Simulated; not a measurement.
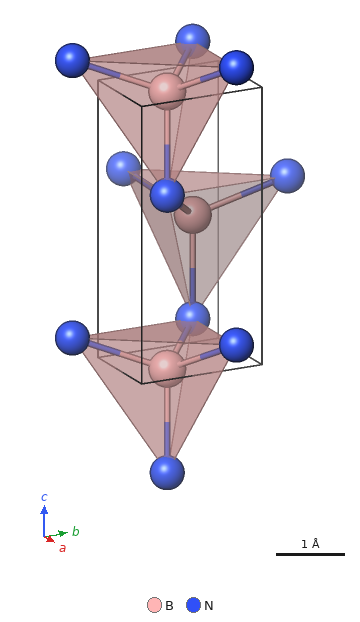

**Figure 1.** The input geometry (polyhedral view of the cell of the calculation, seen slightly off an axis; polyhedra are completed across the faces of the cell).

# Geometry relaxation of BN (charge +6) (part 1 of 2)

BN (P6₃mc, 4 atoms in the cell, total charge +6), computed with DFT, LDA, plane waves, PAW, no spin polarisation.

The structure derives from a Materials Project entry. Some settings of this run were made unusual or wrong on purpose.

Input:
```yaml
crystal:
  lattice:
    - [2.5169476407, 0.0, 0.0]
    - [-1.2584738203, 2.1797405969, 0.0]
    - [0.0, 0.0, 4.1651012075]
  atoms:
    - { symbol: B, position: [0.6666666667, 0.3333333333, 0.9996713841] }
    - { symbol: B, position: [0.3333333333, 0.6666666667, 0.4996713841] }
    - { symbol: "N", position: [0.6666666667, 0.3333333333, 0.6253286159] }
    - { symbol: "N", position: [0.3333333333, 0.6666666667, 0.1253286159] }
basis:
  ecutwfc: 420
kpoints:
  mp_grid: { grid: [12, 12, 6] }
hamiltonian:
  xc: lda
scf:
  occupations: { method: fixed }
  max_iter: 75
output:
  forces: true
  eigenvalues: true
  stress: true
relax:
  adjacent_minimum: "off"
  f_tol: 0.001
  max_steps: 60
  cell: { stress_tol: 0.02, p_target: 8.0 }
total_charge: 6
```

Machine: 1 thread of Intel Xeon @ 2.50GHz (Skylake/Cascade Lake), 189 GiB of memory available, shared host.

Run as:
```bash
dft run input.yaml --threads 1 --pin off --max-ram 3072MiB --backend cpu --events-out ev --progress --plain --runs-dir out
```

Output:
```
The last accepted step is kept in [file] (removed where the run ends without a failure and the disk answers)
Engine: dft, x86_64-unknown-linux-gnu
Pseudopotentials: kind: paw
Pseudopotential: B, paw, valence charge 3, recommended cutoff 420 eV (normal), B.paw
Pseudopotential: N, paw, valence charge 5, recommended cutoff 420 eV (normal), N.paw
Functional definition: SPW92
  exchange = slater_x
  correlation = pw_c
Crystal: 4 atoms, lattice volume = 22.851 Å³
Basis set: ecut = 420 eV, 427 PW (Γ)
Bands: 9, of which v1, the nominal top of the filled ones, is band 5 counted from 1 (4 counted from 0)
Symmetry: 12 space group operations
Space group: P63mc (ITA 186), of the structure as read, at distance tolerance 2.8e-5 Å
k-points: 76 of 864 (time reversal used)
Non-local potential: B, projectors of the file, l = 0: 2, l = 1: 2, l = 2: 1
Non-local potential: N, projectors of the file, l = 0: 2, l = 1: 2, l = 2: 1
PAW form: soft (Blöchl's): semilocal exchange-correlation on the pseudo side does not see the compensation charge
PAW frozen core: B, regenerated for the run's functional, and the local potential with it (the file was generated under x = pbe(κ = 0.804, μ = 0.2195149727645171), c = pbe(β = 0.06672455060314922))
PAW frozen core: N, regenerated for the run's functional, and the local potential with it (the file was generated under x = pbe(κ = 0.804, μ = 0.2195149727645171), c = pbe(β = 0.06672455060314922))
PAW one-centre angular grid: B, 110 points (default); XC on 64 Gauss nodes
PAW one-centre angular grid: N, 110 points (default); XC on 64 Gauss nodes
Initial density: superposition of atomic densities (neutral atoms scaled as one to the charged cell's electrons: chi_scale 0, normalization atom), corrected by the library's trained network
Initial wavefunctions: pseudopotential atomic-orbital guess
Functional: x = slater, c = lda
SCF iter   1: F=—  HF=-1098.483119 eV  |F-HF|=—  |Δ(HF+E_count)|=         —  Δρ=1.99e-1  dr2=6.43e0  ethr=1.77e-3  ⟨swp⟩=4.6  Hψ=3804  notcnv=0  defer=80
preconditioner: auto → none  [insulator: Δε(μ)=0.000 eV  Ē_g=17.984 eV  n_scr=2 (ndim 8)  ℏωp=24.6 eV  f_vac=0.000  ε∞_Penn≈2.9]
SCF iter   2: F=—  HF=-1096.893370 eV  |F-HF|=—  |Δ(HF+E_count)|=    1.59e0  Δρ=2.55e-2  dr2=1.09e-1  ethr=1.77e-3  ⟨swp⟩=3.2  Hψ=2087  notcnv=0  defer=127
SCF iter   3: F=—  HF=-1097.075934 eV  |F-HF|=—  |Δ(HF+E_count)|=   1.83e-1  Δρ=2.51e-3  dr2=7.18e-4  ethr=1.09e-3  ⟨swp⟩=2.1  Hψ=1168  notcnv=0  defer=86
SCF iter   4: F=—  HF=-1097.113964 eV  |F-HF|=—  |Δ(HF+E_count)|=   3.80e-2  Δρ=3.95e-4  dr2=1.04e-5  ethr=7.18e-6  ⟨swp⟩=2.4  Hψ=1282  notcnv=0  defer=130
SCF iter   5: F=—  HF=-1097.113964 eV  |F-HF|=—  |Δ(HF+E_count)|=   5.81e-7  Δρ=1.07e-4  dr2=8.88e-7  ethr=1.04e-7  ⟨swp⟩=2.3  Hψ=1069  notcnv=0  defer=79
SCF iter   6: F=-1097.113963 eV  HF=-1097.113963 eV  |F-HF|=1.69e-8  |Δ(HF+E_count)|=   4.37e-7  Δρ=1.75e-5  dr2=3.02e-8  ethr=1.00e-9  ⟨swp⟩=8.8  Hψ=4604  notcnv=0
SCF 1 converged in 6 iterations: F = -1097.113963 eV  dr2 = 3.02e-8
  greatest PAW one-centre occupation: 0.819 electrons in one spin orbital (limit 2), on the N atom at site 3 (counted from 0), in its partial waves of l = 0
relax step   1: F+E_penalty+E_count = -1097.11396344 eV  Δ(F+E_penalty+E_count) = +0.000e0 eV  max|allowed force component| = 4.738e-1 eV/Å  Δτ_max = 0.0000 Å  P = +331.418 GPa  Ω = 22.851 Å³  (6 SCF iters, dr2 threshold 1.00e-7 eV, accepted)
Crystal: 4 atoms, lattice volume = 26.323 Å³
Basis set: ecut = 420 eV, 549 PW (Γ)
Initial density: handed on by an earlier stage of this run
Initial wavefunctions: those handed on with the density
iter 1 solved again at ethr=7.93e-4 eV; its pass at ethr=3.10e-3 eV (dr2=7.93e-2 eV) is discarded
SCF iter   1: F=—  HF=-1085.674369 eV  |F-HF|=—  |Δ(HF+E_count)|=         —  Δρ=1.77e-2  dr2=7.82e-2  ethr=7.93e-4  ⟨swp⟩=1.0  Hψ=5514  notcnv=0  defer=65
preconditioner: auto → none  [insulator: Δε(μ)=0.000 eV  Ē_g=15.428 eV  n_scr=2 (ndim 8)  ℏωp=22.9 eV  f_vac=0.026  ε∞_Penn≈3.2]
SCF iter   2: F=—  HF=-1085.663065 eV  |F-HF|=—  |Δ(HF+E_count)|=   1.13e-2  Δρ=7.19e-3  dr2=1.09e-2  ethr=7.82e-4  ⟨swp⟩=3.0  Hψ=1270  notcnv=0  defer=118
SCF iter   3: F=—  HF=-1085.662862 eV  |F-HF|=—  |Δ(HF+E_count)|=   2.04e-4  Δρ=1.58e-3  dr2=5.68e-4  ethr=1.09e-4  ⟨swp⟩=1.8  Hψ=803  notcnv=0  defer=127
SCF iter   4: F=—  HF=-1085.662861 eV  |F-HF|=—  |Δ(HF+E_count)|=   2.40e-7  Δρ=1.73e-4  dr2=2.72e-6  ethr=5.68e-6  ⟨swp⟩=3.0  Hψ=1258  notcnv=0  defer=128
SCF iter   5: F=—  HF=-1085.662861 eV  |F-HF|=—  |Δ(HF+E_count)|=   6.31e-7  Δρ=2.97e-5  dr2=1.36e-7  ethr=4.00e-9  ⟨swp⟩=7.4  Hψ=4790  notcnv=0
SCF iter   6: F=-1085.662861 eV  HF=-1085.662861 eV  |F-HF|=4.94e-10  |Δ(HF+E_count)|=   2.18e-8  Δρ=2.97e-6  dr2=9.00e-10  ethr=1.00e-12  ⟨swp⟩=5.8  Hψ=4775  notcnv=0
SCF 2 converged in 6 iterations: F = -1085.662861 eV  dr2 = 9.00e-10
  greatest PAW one-centre occupation: 0.814 electrons in one spin orbital (limit 2), on the N atom at site 3 (counted from 0), in its partial waves of l = 0
relax step   2: F+E_penalty+E_count = -1085.66286068 eV  Δ(F+E_penalty+E_count) = +1.145e1 eV  max|allowed force component| = 3.220e-1 eV/Å  Δτ_max = 0.0009 Å  P = +194.280 GPa  Ω = 26.323 Å³  energy of the carried Pulay correction = -1.963e-2 eV  (6 SCF iters, dr2 threshold 4.00e-7 eV, accepted)
[... from here on the SCF iterations and repeated set-up lines of each step are left out, up to the last step ...]
SCF 3 converged in 6 iterations: F = -1075.052830 eV  dr2 = 1.49e-9
relax step   3: F+E_penalty+E_count = -1075.05283036 eV  Δ(F+E_penalty+E_count) = +1.061e1 eV  max|allowed force component| = 3.443e-1 eV/Å  Δτ_max = 0.0027 Å  P = +105.557 GPa  Ω = 30.100 Å³  energy of the carried Pulay correction = -3.808e-2 eV  (6 SCF iters, dr2 threshold 4.00e-7 eV, accepted)
SCF 4 converged in 6 iterations: F = -1066.100777 eV  dr2 = 1.64e-9
relax step   4: F+E_penalty+E_count = -1066.10077686 eV  Δ(F+E_penalty+E_count) = +8.952e0 eV  max|allowed force component| = 4.487e-1 eV/Å  Δτ_max = 0.0069 Å  P = +51.567 GPa  Ω = 33.803 Å³  energy of the carried Pulay correction = -5.384e-2 eV  (6 SCF iters, dr2 threshold 4.00e-7 eV, accepted)
SCF 5 converged in 6 iterations: F = -1059.656148 eV  dr2 = 7.54e-10
relax step   5: F+E_penalty+E_count = -1059.65614781 eV  Δ(F+E_penalty+E_count) = +6.445e0 eV  max|allowed force component| = 8.699e-1 eV/Å  Δτ_max = 0.0149 Å  P = +21.648 GPa  Ω = 36.831 Å³  energy of the carried Pulay correction = -6.531e-2 eV  (6 SCF iters, dr2 threshold 4.00e-7 eV, accepted)
SCF 6 converged in 5 iterations: F = -1058.130660 eV  dr2 = 2.35e-7
relax step   6: F+E_penalty+E_count = -1058.13065951 eV  Δ(F+E_penalty+E_count) = +1.525e0 eV  max|allowed force component| = 1.554e0 eV/Å  Δτ_max = 0.0281 Å  P = +13.227 GPa  Ω = 37.680 Å³  energy of the carried Pulay correction = -6.834e-2 eV  (5 SCF iters, dr2 threshold 4.00e-7 eV, accepted)
SCF 7 converged in 5 iterations: F = -1056.496933 eV  dr2 = 9.56e-8
relax step   7: F+E_penalty+E_count = -1056.49693331 eV  Δ(F+E_penalty+E_count) = +1.634e0 eV  max|allowed force component| = 2.050e0 eV/Å  Δτ_max = 0.0295 Å  P = +3.580 GPa  Ω = 38.653 Å³  energy of the carried Pulay correction = -7.170e-2 eV  (5 SCF iters, dr2 threshold 4.00e-7 eV, accepted)
SCF 8 converged in 5 iterations: F = -1056.336013 eV  dr2 = 3.45e-7
relax step   8: F+E_penalty+E_count = -1056.33601331 eV  Δ(F+E_penalty+E_count) = +1.609e-1 eV  max|allowed force component| = 2.341e0 eV/Å  Δτ_max = 0.0288 Å  P = -2.064 GPa  Ω = 38.903 Å³  energy of the carried Pulay correction = -7.254e-2 eV  (5 SCF iters, dr2 threshold 4.00e-7 eV, accepted)
SCF 9 converged in 5 iterations: F = -1056.973751 eV  dr2 = 2.56e-7
relax step   9: F+E_penalty+E_count = -1056.97375099 eV  Δ(F+E_penalty+E_count) = -6.377e-1 eV  max|allowed force component| = 2.301e0 eV/Å  Δτ_max = 0.0269 Å  P = -5.963 GPa  Ω = 38.729 Å³  energy of the carried Pulay correction = -7.195e-2 eV  (5 SCF iters, dr2 threshold 4.00e-7 eV, accepted)
SCF 10 converged in 6 iterations: F = -1060.316946 eV  dr2 = 3.36e-8
relax step  10: F+E_penalty+E_count = -1060.31694631 eV  Δ(F+E_penalty+E_count) = -3.343e0 eV  max|allowed force component| = 1.372e0 eV/Å  Δτ_max = 0.0456 Å  P = -3.872 GPa  Ω = 37.286 Å³  energy of the carried Pulay correction = -6.695e-2 eV  (6 SCF iters, dr2 threshold 4.00e-7 eV, accepted)
SCF 11 converged in 7 iterations: F = -1063.269862 eV  dr2 = 8.14e-9
relax step  11: F+E_penalty+E_count = -1063.26986204 eV  Δ(F+E_penalty+E_count) = -2.953e0 eV  max|allowed force component| = 1.250e-1 eV/Å  Δτ_max = 0.0209 Å  P = +9.390 GPa  Ω = 35.993 Å³  energy of the carried Pulay correction = -6.225e-2 eV  (7 SCF iters, dr2 threshold 4.00e-7 eV, accepted)
SCF 12 converged in 5 iterations: F = -1063.051395 eV  dr2 = 4.26e-9
relax step  12: F+E_penalty+E_count = -1063.05139450 eV  Δ(F+E_penalty+E_count) = +2.185e-1 eV  max|allowed force component| = 2.456e-2 eV/Å  Δτ_max = 0.0029 Å  P = +8.281 GPa  Ω = 36.092 Å³  energy of the carried Pulay correction = -6.262e-2 eV  (5 SCF iters, dr2 threshold 4.00e-7 eV, accepted)
SCF 13 converged in 4 iterations: F = -1062.917564 eV  dr2 = 1.08e-8
relax step  13: F+E_penalty+E_count = -1062.91756354 eV  Δ(F+E_penalty+E_count) = +1.338e-1 eV  max|allowed force component| = 8.006e-3 eV/Å  Δτ_max = 0.0003 Å  P = +7.929 GPa  Ω = 36.153 Å³  energy of the carried Pulay correction = -6.284e-2 eV  (4 SCF iters, dr2 threshold 3.41e-7 eV, accepted)
SCF 14 converged in 4 iterations: F = -1062.968400 eV  dr2 = 9.00e-9
relax step  14: F+E_penalty+E_count = -1062.96840011 eV  Δ(F+E_penalty+E_count) = -5.084e-2 eV  max|allowed force component| = 3.932e-3 eV/Å  Δτ_max = 0.0001 Å  P = +7.983 GPa  Ω = 36.130 Å³  energy of the carried Pulay correction = -6.276e-2 eV  (4 SCF iters, dr2 threshold 5.84e-8 eV, accepted)
SCF 15 converged in 3 iterations: F = -1062.967968 eV  dr2 = 1.59e-9
relax step  15: F+E_penalty+E_count = -1062.96796847 eV  Δ(F+E_penalty+E_count) = +4.316e-4 eV  max|allowed force component| = 8.116e-4 eV/Å  Δτ_max = 0.0001 Å  P = +8.002 GPa  Ω = 36.130 Å³  energy of the carried Pulay correction = -6.276e-2 eV  (3 SCF iters, dr2 threshold 1.00e-8 eV, accepted)
SCF 16 converged in 8 iterations: F = -1063.952522 eV  dr2 = 1.93e-13
relax step  16: F+E_penalty+E_count = -1063.95252158 eV  Δ(F+E_penalty+E_count) = -9.846e-1 eV  max|allowed force component| = 6.964e-1 eV/Å  Δτ_max = 0.0000 Å  P = +24.674 GPa  Ω = 36.130 Å³  stress off target by 3.12e1 GPa  SCF on the basis re-selected at this cell (its energy is not comparable with the rows above)  (8 SCF iters)
SCF 17 converged in 5 iterations: F = -1061.027565 eV  dr2 = 3.29e-7
relax step  17: F+E_penalty+E_count = -1061.02756492 eV  Δ(F+E_penalty+E_count) = +2.925e0 eV  max|allowed force component| = 2.802e-1 eV/Å  Δτ_max = 0.0166 Å  P = +14.137 GPa  Ω = 37.614 Å³  energy of the carried Pulay correction = -8.711e-3 eV  (5 SCF iters, dr2 threshold 4.00e-7 eV, accepted)
SCF 18 converged in 5 iterations: F = -1059.140201 eV  dr2 = 2.81e-7
relax step  18: F+E_penalty+E_count = -1059.14020095 eV  Δ(F+E_penalty+E_count) = +1.887e0 eV  max|allowed force component| = 6.508e-2 eV/Å  Δτ_max = 0.0111 Å  P = +8.313 GPa  Ω = 38.591 Å³  energy of the carried Pulay correction = -1.568e-2 eV  (5 SCF iters, dr2 threshold 4.00e-7 eV, accepted)
SCF 19 converged in 5 iterations: F = -1059.045070 eV  dr2 = 2.52e-8
relax step  19: F+E_penalty+E_count = -1059.04507030 eV  Δ(F+E_penalty+E_count) = +9.513e-2 eV  max|allowed force component| = 2.293e-2 eV/Å  Δτ_max = 0.0025 Å  P = +7.842 GPa  Ω = 38.642 Å³  energy of the carried Pulay correction = -1.648e-2 eV  (5 SCF iters, dr2 threshold 4.00e-7 eV, accepted)
SCF 20 converged in 4 iterations: F = -1059.097099 eV  dr2 = 2.77e-8
relax step  20: F+E_penalty+E_count = -1059.09709850 eV  Δ(F+E_penalty+E_count) = -5.203e-2 eV  max|allowed force component| = 3.406e-3 eV/Å  Δτ_max = 0.0005 Å  P = +7.997 GPa  Ω = 38.615 Å³  energy of the carried Pulay correction = -1.636e-2 eV  (4 SCF iters, dr2 threshold 6.99e-8 eV, accepted)
SCF 21 converged in 4 iterations: F = -1059.105134 eV  dr2 = 3.90e-10
relax step  21: F+E_penalty+E_count = -1059.10513382 eV  Δ(F+E_penalty+E_count) = -8.035e-3 eV  max|allowed force component| = 5.998e-5 eV/Å  Δτ_max = 0.0000 Å  P = +8.003 GPa  Ω = 38.610 Å³  energy of the carried Pulay correction = -1.634e-2 eV  (4 SCF iters, dr2 threshold 1.57e-9 eV, accepted)
SCF 22 converged in 6 iterations: F = -1059.129751 eV  dr2 = 6.10e-13
relax step  22: F+E_penalty+E_count = -1059.12975115 eV  Δ(F+E_penalty+E_count) = -2.462e-2 eV  max|allowed force component| = 2.243e-3 eV/Å  Δτ_max = 0.0000 Å  P = +8.410 GPa  Ω = 38.610 Å³  stress off target by 1.19e0 GPa  SCF on the basis re-selected at this cell (its energy is not comparable with the rows above)  (6 SCF iters)
SCF 23 converged in 5 iterations: F = -1059.010294 eV  dr2 = 2.44e-8
relax step  23: F+E_penalty+E_count = -1059.01029385 eV  Δ(F+E_penalty+E_count) = +1.195e-1 eV  max|allowed force component| = 3.057e-3 eV/Å  Δτ_max = 0.0010 Å  P = +7.937 GPa  Ω = 38.673 Å³  energy of the carried Pulay correction = -5.039e-4 eV  (5 SCF iters, dr2 threshold 4.00e-7 eV, accepted)
SCF 24 converged in 4 iterations: F = -1059.039493 eV  dr2 = 5.55e-10
relax step  24: F+E_penalty+E_count = -1059.03949306 eV  Δ(F+E_penalty+E_count) = -2.920e-2 eV  max|allowed force component| = 1.907e-4 eV/Å  Δτ_max = 0.0001 Å  P = +7.996 GPa  Ω = 38.657 Å³  energy of the carried Pulay correction = -4.372e-4 eV  (4 SCF iters, dr2 threshold 1.41e-8 eV, accepted)
SCF 25 converged in 5 iterations: F = -1059.039979 eV  dr2 = 1.62e-13
relax step  25: F+E_penalty+E_count = -1059.03997891 eV  Δ(F+E_penalty+E_count) = -4.859e-4 eV  max|allowed force component| = 1.303e-4 eV/Å  Δτ_max = 0.0000 Å  P = +8.006 GPa  Ω = 38.657 Å³  stress off target by 3.65e-2 GPa  SCF on the basis re-selected at this cell (its energy is not comparable with the rows above)  (5 SCF iters)
SCF 26 converged in 4 iterations: F = -1059.041205 eV  dr2 = 3.88e-10
relax step  26: F+E_penalty+E_count = -1059.04120539 eV  Δ(F+E_penalty+E_count) = -1.226e-3 eV  max|allowed force component| = 5.677e-5 eV/Å  Δτ_max = 0.0000 Å  P = +8.001 GPa  Ω = 38.657 Å³  energy of the carried Pulay correction = -7.537e-6 eV  (4 SCF iters, dr2 threshold 3.33e-9 eV, accepted)
iter 1 solved again at ethr=4.37e-8 eV; its pass at ethr=3.10e-3 eV (dr2=4.37e-6 eV) is discarded
SCF iter   1: F=—  HF=-1059.041206 eV  |F-HF|=—  |Δ(HF+E_count)|=         —  Δρ=2.33e-6  dr2=5.09e-10  ethr=4.37e-8  ⟨swp⟩=3.0  Hψ=5463  notcnv=8  defer=110
eigensolver tolerance schedule: the retry pair's looser diagonalisation over-reported the residual by 8588.89 of it (diagonalisation noise at 0.14 of the residual, at the tolerance the schedule requests for it); recorded, not acted on — ethr = c·dr2/N_el stays at c = 1.0e-1
SCF iter   2: F=—  HF=-1059.041206 eV  |F-HF|=—  |Δ(HF+E_count)|=   1.65e-7  Δρ=1.26e-6  dr2=1.35e-10  ethr=5.09e-12  ⟨swp⟩=2.7  Hψ=1181  notcnv=6  defer=63
SCF iter   3: F=—  HF=-1059.041206 eV  |F-HF|=—  |Δ(HF+E_count)|=  5.64e-11  Δρ=5.67e-7  dr2=2.26e-11  ethr=1.35e-12  ⟨swp⟩=2.2  Hψ=974  notcnv=0  defer=63
SCF iter   4: F=-1059.041206 eV  HF=-1059.041206 eV  |F-HF|=2.27e-13  |Δ(HF+E_count)|=  2.34e-11  Δρ=4.45e-8  dr2=5.72e-13  ethr=1.00e-12  ⟨swp⟩=6.9  Hψ=3625  notcnv=0
WARN: a fill by count may have filled part of one level: at k-index 59 the highest filled band, 0.564513 eV, and the lowest empty band, 0.564513 eV, stand 5.551e-16 eV apart, within the solve's uncertainty, 2.530e-6 eV. If they are one level, whatever splits it, however little, can move the result. A smearing (`scf.occupations.method` with a `width`) well over the split that the run's distortions make, where the deck can take one, can fill the level evenly. On an open shell (a free atom, a radical) an even fill, a smearing's or one that the run's symmetry operations hold, can lie tenths of an eV above a state that splits the level, and an energy difference taken against it is then off by as much. To look for that state on an open shell, re-run with `crystal.symmetry.detect: false`, without `crystal.symmetry.time_reversal: true` (on a non-collinear deck from a starting moment too), where the deck allows it, and compare the energies; that run can end on one of several states, or fail to converge. If the gap is true, a tighter SCF threshold (`scf.convergence.dr2_threshold`, or `saddle.dr2_threshold`, `phonons.dr2_threshold` by `fd` or `hamiltonian.hubbard.lr.dr2_threshold` where that key governs the SCF) lowers that uncertainty; where it stays it is the eigensolver's: a larger `scf.n_extra_bands` or, on support functions, `scf.eigensolver.kind: davidson` lowers it. See `scf.occupations.method`, Limitations, in the input reference
SCF 27 converged in 4 iterations: F = -1059.041206 eV  dr2 = 5.72e-13
relax step  27: F+E_penalty+E_count = -1059.04120554 eV  Δ(F+E_penalty+E_count) = -1.541e-7 eV  max|allowed force component| = 5.128e-5 eV/Å  Δτ_max = 0.0000 Å  P = +8.001 GPa  Ω = 38.657 Å³  stress off target by 3.60e-3 GPa  SCF on the basis re-selected at this cell (its energy is not comparable with the rows above)  (4 SCF iters)
```

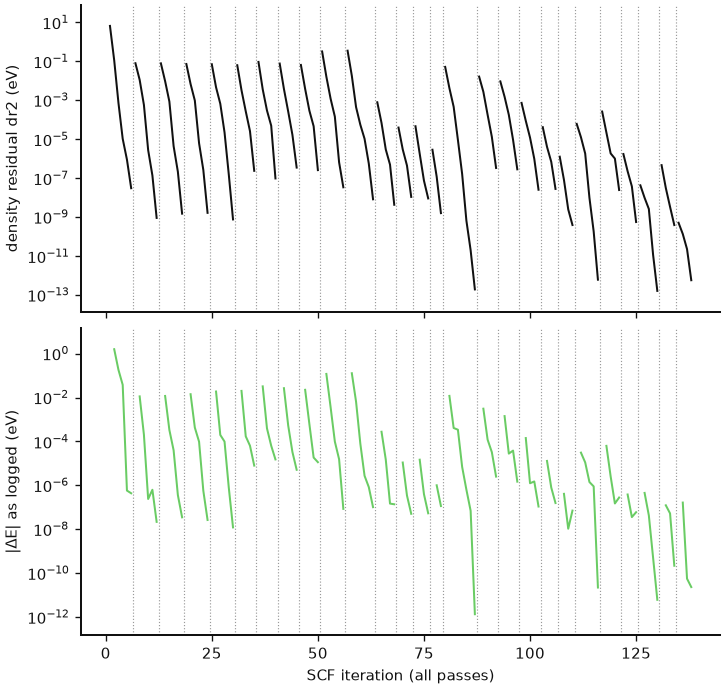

**Figure 2.** Convergence of the self-consistent field: density residual dr2 and size of the energy change against the SCF iteration. The dotted lines part the SCF passes of the relaxation: geometry steps, rejected trials and re-solves on a re-selected basis. The 27 passes take 3 to 8 iterations each, 138 in all.

The run behind this (4 atoms in its input) took 2.5 min on one thread of Intel Xeon at 2.5 GHz (Skylake/Cascade Lake). The machine was shared, and the program was a development build.
